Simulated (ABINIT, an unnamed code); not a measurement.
# NbC (Niobocarbide): from the cell to the phonon bands

How does NbC (Niobocarbide) vibrate, and is this structure a minimum?

Calculated with ABINIT 10.8.3; DFT PBEsol, scalar-relativistic, plane waves, PseudoDojo norm-conserving pseudopotentials.

## (1) The starting structure

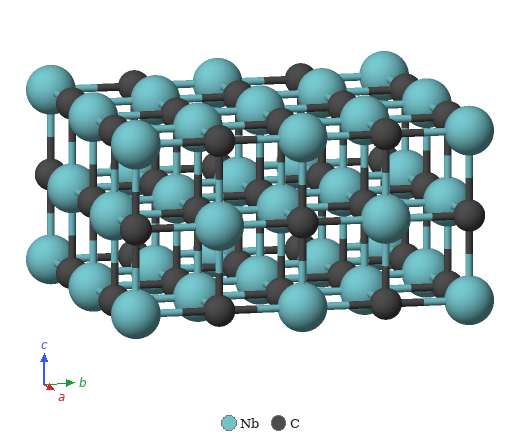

The starting structure, seen slightly off an axis (niobium teal, carbon dark grey). 2×2×1 cells are drawn. This picture shows the conventional cell, with its axes. Some periodic images of atoms are drawn too.

## (2) A probe with smearing

A first run with smearing and empty bands tells whether the crystal has a gap, which decides between fixed occupations and smearing later on.

The input, probe.abi:

```
# ground state
tolvrs 1.0d-08
prtden 1
prtwf 1

# basis, mesh and filling
ecut 37.0
ngkpt 8 8 8
nshiftk 1
shiftk 0.0 0.0 0.0
istwfk *1
occopt 7
tsmear 0.005
nband 15
nstep 100
diemac 9.0
prtebands 0
prtgsr 0

# cell and atoms
acell 3*1.0 Angstrom
rprim 
    0.0 2.23455 2.23455
    2.23455 0.0 2.23455
    2.23455 2.23455 0.0
ntypat 2
znucl 41 6
natom 2
typat 1 2
xred 
    0.0 0.0 0.0
    0.5 0.5 0.5
pp_dirpath "./pseudo"
pseudos "Nb.upf, C.upf"
```

The run is started by

```console
> OMP_NUM_THREADS=1 mpirun -n 4 abinit probe.abi > probe.log
```

Numbers of over 12 decimals in the logs are rounded to 6 here.

probe.abo, the main output file:

```text
[banners, grids, parts of the stress and lines that vanish by symmetry left out]
- input  file    -> probe.abi
- output file    -> probe.abo
- root for input  files -> probei
[...]
Symmetries : space group Fm -3 m (#225); Bravais cF (face-center cubic)
[...]
mpw =        1639          nfft =       46656          nkpt =          29
[...]
== DATASET  1 ==================================================================
[...]
cutoff_energies: {ecut:  37.0, pawecutdg:  -1.0, }
[...]
ETOT  1  -67.971551730709    -6.797E+01 1.017E-01 1.757E+03
 ETOT  2  -67.573567850326     3.980E-01 1.999E-02 3.991E+03
 ETOT  3  -68.300962278128    -7.274E-01 1.164E-02 8.049E+00
 ETOT  4  -68.301921486792    -9.592E-04 5.888E-03 4.259E+00
 ETOT  5  -68.301411713060     5.098E-04 1.698E-03 5.674E+00
[...]
ETOT  9  -68.302521313303    -1.065E-07 1.886E-05 3.598E-07
 ETOT 10  -68.302521313366    -6.345E-11 1.359E-05 3.053E-09
 At SCF step   10       vres2   =  3.05E-09 < tolvrs=  1.00E-08 =>converged.
[...]
sigma(1 1)=  1.47028481E-04  sigma(3 2)=  0.00000000E+00
  sigma(2 2)=  1.47028481E-04  sigma(3 1)=  0.00000000E+00
  sigma(3 3)=  1.47028481E-04  sigma(2 1)=  0.00000000E+00
[...]
convergence: {deltae: -6.345E-11, res2:  3.053E-09, residm:  1.359E-05, diffor: null, }
etotal    :  -6.83025213E+01
[...]
sigma(1 1)=  1.47028481E-04  sigma(3 2)=  0.00000000E+00
  sigma(2 2)=  1.47028481E-04  sigma(3 1)=  0.00000000E+00
  sigma(3 3)=  1.47028481E-04  sigma(2 1)=  0.00000000E+00
[...]
- sigma(1 1)=  4.32572726E+00  sigma(3 2)=  0.00000000E+00
- sigma(2 2)=  4.32572726E+00  sigma(3 1)=  0.00000000E+00
- sigma(3 3)=  4.32572726E+00  sigma(2 1)=  0.00000000E+00
[...]
fcart     -0.0000000000E+00 -0.0000000000E+00 -0.0000000000E+00
           strten      1.4702848117E-04  1.4702848117E-04  1.4702848117E-04
================================================================================

[key lines of the parts left out:]
pressure_GPa:  -4.3257E+00
```

Run time: 5.5 s. Hardware: 4 MPI ranks of AMD EPYC 9R45, shared host.

Read from the output:

- volume per atom: 11.16 Å³
- pressure: -4.326 GPa
- gap on the k-mesh: 0 eV

No gap opens on this mesh, so smearing is kept; the printed pressure holds the stress of the finite basis too.

## (3) Relaxation

The harmonic expansion needs vanishing forces, and a free crystal bears no stress, so cell and atoms are brought to rest. Stress is more sensitive to the basis than forces are: the last 3 Ha under the cutoff are smoothed with ecutsm, and the cutoff is raised above that of the later runs.

The input, relax.abi:

```
# relaxation
ionmov 2
optcell 2
dilatmx 1.08
ntime 40
tolmxf 1.0d-05
tolvrs 1.0d-14
prtwf 0
prtden 0
chksymtnons 0

# basis, mesh and filling
ecut 46.0
ecutsm 3.0
ngkpt 10 10 10
nshiftk 1
shiftk 0.0 0.0 0.0
istwfk *1
occopt 7
tsmear 0.01
nband 15
nstep 100
diemac 1000000.0
prtebands 0
prtgsr 0

# cell and atoms
acell 3*1.0 Angstrom
rprim 
    0.0 2.23455 2.23455
    2.23455 0.0 2.23455
    2.23455 2.23455 0.0
ntypat 2
znucl 41 6
natom 2
typat 1 2
xred 
    0.0 0.0 0.0
    0.5 0.5 0.5
pp_dirpath "./pseudo"
pseudos "Nb.upf, C.upf"
```

The run is started by

```console
> OMP_NUM_THREADS=1 mpirun -n 4 abinit relax.abi > relax.log
```

relax.abo, the main output file:

```text
[banners, grids, parts of the stress and lines that vanish by symmetry left out]
- input  file    -> relax.abi
- output file    -> relax.abo
- root for input  files -> relaxi
[...]
Symmetries : space group Fm -3 m (#225); Bravais cF (face-center cubic)
[...]
mpw =        2842          nfft =       64000          nkpt =          47
[...]
== DATASET  1 ==================================================================
[...]
cutoff_energies: {ecut:  46.0, pawecutdg:  -1.0, }
[...]
ETOT  1  -67.972348128958    -6.797E+01 1.231E-01 2.405E+03
 ETOT  2  -67.685791885418     2.866E-01 6.485E-02 4.600E+03
 ETOT  3  -68.302051756661    -6.163E-01 1.252E-02 1.157E+01
 ETOT  4  -68.303015177622    -9.634E-04 6.722E-03 6.004E+00
 ETOT  5  -68.302089432357     9.257E-04 1.104E-03 1.045E+01
[...]
At SCF step   12       vres2   =  4.85E-15 < tolvrs=  1.00E-14 =>converged.
[...]
sigma(1 1)=  1.22839542E-04  sigma(3 2)=  0.00000000E+00
  sigma(2 2)=  1.22839542E-04  sigma(3 1)=  0.00000000E+00
  sigma(3 3)=  1.22839542E-04  sigma(2 1)=  0.00000000E+00
[...]
convergence: {deltae: -2.842E-14, res2:  4.854E-15, residm:  1.536E-05, diffor: null, }
etotal    :  -6.83036284E+01
[...]
ETOT  1  -68.303094357458    -6.830E+01 2.092E+01 5.696E+00
[...]
At SCF step    9       vres2   =  7.24E-17 < tolvrs=  1.00E-14 =>converged.
[...]
sigma(1 1)=  5.56213123E-06  sigma(3 2)=  0.00000000E+00
  sigma(2 2)=  5.56213123E-06  sigma(3 1)=  0.00000000E+00
  sigma(3 3)=  5.56213123E-06  sigma(2 1)=  0.00000000E+00
[...]
convergence: {deltae: -1.663E-12, res2:  7.241E-17, residm:  4.414E-06, diffor: null, }
etotal    :  -6.83037358E+01
[...]
ETOT  1  -68.303734681545    -6.830E+01 3.804E-06 1.235E-02
[...]
ETOT  7  -68.303736060666    -6.679E-13 9.443E-06 3.406E-14
 ETOT  8  -68.303736060665     1.023E-12 4.792E-06 2.026E-17
 At SCF step    8       vres2   =  2.03E-17 < tolvrs=  1.00E-14 =>converged.
[...]
sigma(1 1)= -8.29886043E-08  sigma(3 2)=  0.00000000E+00
  sigma(2 2)= -8.29886043E-08  sigma(3 1)=  0.00000000E+00
  sigma(3 3)= -8.29886043E-08  sigma(2 1)=  0.00000000E+00
[...]
convergence: {deltae:  1.023E-12, res2:  2.026E-17, residm:  4.792E-06, diffor: null, }
etotal    :  -6.83037361E+01
[...]
At Broyd/MD step   3, gradients are converged :
[...]
sigma(1 1)= -8.29886043E-08  sigma(3 2)=  0.00000000E+00
  sigma(2 2)= -8.29886043E-08  sigma(3 1)=  0.00000000E+00
  sigma(3 3)= -8.29886043E-08  sigma(2 1)=  0.00000000E+00
[...]
- sigma(1 1)= -2.44160903E-03  sigma(3 2)=  0.00000000E+00
- sigma(2 2)= -2.44160903E-03  sigma(3 1)=  0.00000000E+00
- sigma(3 3)= -2.44160903E-03  sigma(2 1)=  0.00000000E+00
[...]
fcart     -0.0000000000E+00 -0.0000000000E+00 -0.0000000000E+00
           strten     -8.2988604280E-08 -8.2988604273E-08 -8.2988604272E-08
================================================================================

[key lines of the parts left out:]
pressure_GPa:   2.4416E-03
Total energy (etotal) [Ha]= -6.83037360606650E+01
```

Run time: 26 s. Hardware: 4 MPI ranks.

Step by step:

```
step  energy less that of the first step (eV)  largest force (eV/Å)  volume (Å³)
   1                                   0.0000                0.0000        22.32
   2                                  -0.0029                0.0000        22.07
   3                                  -0.0029                0.0000        22.06
```

```
conventional cell, symmetrised  before  after  change
                         a (Å)   4.469  4.452  -0.4 %
                         b (Å)   4.469  4.452  -0.4 %
                         c (Å)   4.469  4.452  -0.4 %
              volume (Å³/atom)   11.16  11.03  -1.2 %
```

Final coordinates:

```cif
data_structure
_symmetry_space_group_name_H-M 'P 1'
_symmetry_Int_Tables_number 1
_cell_length_a 3.1479
_cell_length_b 3.1479
_cell_length_c 3.1479
_cell_angle_alpha 60.000
_cell_angle_beta 60.000
_cell_angle_gamma 60.000
_cell_volume 22.06
loop_
_atom_site_label
_atom_site_type_symbol
_atom_site_fract_x
_atom_site_fract_y
_atom_site_fract_z
_atom_site_occupancy
Nb1 Nb 0.00000 0.00000 0.00000 1
C2 C 0.50000 0.50000 0.50000 1
```

Numbers from this step:

```
volume per atom : 11.03 Å³
pressure        : 0.002442 GPa
```

The volume changes by -1.2 % in this run and stands -1.2 % from the first cell.

## (4) Self-consistent run for the response

First-order wavefunctions inherit every error of the ground state, hence the very tight tolvrs. Smearing stays on, as the first look found no gap above 0.3 eV.

The input, gs.abi:

```
# ground state
tolvrs 1.0d-16
prtden 1
prtwf 1

# basis, mesh and filling
ecut 37.0
ngkpt 10 10 10
nshiftk 1
shiftk 0.0 0.0 0.0
istwfk *1
occopt 7
tsmear 0.01
nband 15
nstep 100
diemac 1000000.0
prtebands 0
prtgsr 0

# cell and atoms
acell 3*1.0 Angstrom
rprim 
    0.0 2.225929222 2.225929222
    2.225929222 0.0 2.225929222
    2.225929222 2.225929222 0.0
ntypat 2
znucl 41 6
natom 2
typat 1 2
xred 
    0.0 0.0 0.0
    0.5 0.5 0.5
pp_dirpath "./pseudo"
pseudos "Nb.upf, C.upf"
```

The run is started by

```console
> OMP_NUM_THREADS=1 mpirun -n 4 abinit gs.abi > gs.log
```

gs.abo, the main output file:

```text
[banners, grids, parts of the stress and lines that vanish by symmetry left out]
- input  file    -> gs.abi
- output file    -> gs.abo
- root for input  files -> gsi
[...]
Symmetries : space group Fm -3 m (#225); Bravais cF (face-center cubic)
[...]
mpw =        1639          nfft =       46656          nkpt =          47
[...]
== DATASET  1 ==================================================================
[...]
cutoff_energies: {ecut:  37.0, pawecutdg:  -1.0, }
[...]
ETOT  1  -67.976683631678    -6.798E+01 1.049E-01 1.747E+03
 ETOT  2  -67.700467143713     2.762E-01 2.913E-02 3.293E+03
 ETOT  3  -68.301950936586    -6.015E-01 1.007E-02 8.138E+00
 ETOT  4  -68.302852045067    -9.011E-04 5.028E-03 4.116E+00
 ETOT  5  -68.301846309394     1.006E-03 8.752E-04 7.809E+00
[...]
ETOT 12  -68.303423506133    -1.847E-13 6.975E-05 9.877E-16
 ETOT 13  -68.303423506132     5.116E-13 7.023E-05 9.040E-18
 At SCF step   13       vres2   =  9.04E-18 < tolvrs=  1.00E-16 =>converged.
[...]
sigma(1 1)=  2.62390908E-05  sigma(3 2)=  0.00000000E+00
  sigma(2 2)=  2.62390908E-05  sigma(3 1)=  0.00000000E+00
  sigma(3 3)=  2.62390908E-05  sigma(2 1)=  0.00000000E+00
[...]
convergence: {deltae:  5.116E-13, res2:  9.040E-18, residm:  7.023E-05, diffor: null, }
etotal    :  -6.83034235E+01
[...]
sigma(1 1)=  2.62390908E-05  sigma(3 2)=  0.00000000E+00
  sigma(2 2)=  2.62390908E-05  sigma(3 1)=  0.00000000E+00
  sigma(3 3)=  2.62390908E-05  sigma(2 1)=  0.00000000E+00
[...]
- sigma(1 1)=  7.71980704E-01  sigma(3 2)=  0.00000000E+00
- sigma(2 2)=  7.71980704E-01  sigma(3 1)=  0.00000000E+00
- sigma(3 3)=  7.71980704E-01  sigma(2 1)=  0.00000000E+00
[...]
fcart     -0.0000000000E+00 -0.0000000000E+00 -0.0000000000E+00
           strten      2.6239090799E-05  2.6239090799E-05  2.6239090799E-05
================================================================================

[key lines of the parts left out:]
pressure_GPa:  -7.7198E-01
```

The job ended after 8.7 s (4 MPI ranks).

This step gave:

```
pressure : -0.7720 GPa
```

The cell stands at -0.77 GPa: the relaxation ran with a smoothed and higher cutoff, and the difference is a stress of the finite basis.

[end of part 1 of 4]

[Host names and launcher messages were left out of these logs when they were recorded.]

[Logs are printed without paths, hosts, clocks, repeated set-up lines and the standing remarks that a program may print on its own settings, such as how far it seeks lower states.]

[Hosts, paths, dates, database ids (printed as entryN), source tags and the programs' standing remarks are cut or masked in the printed files.]
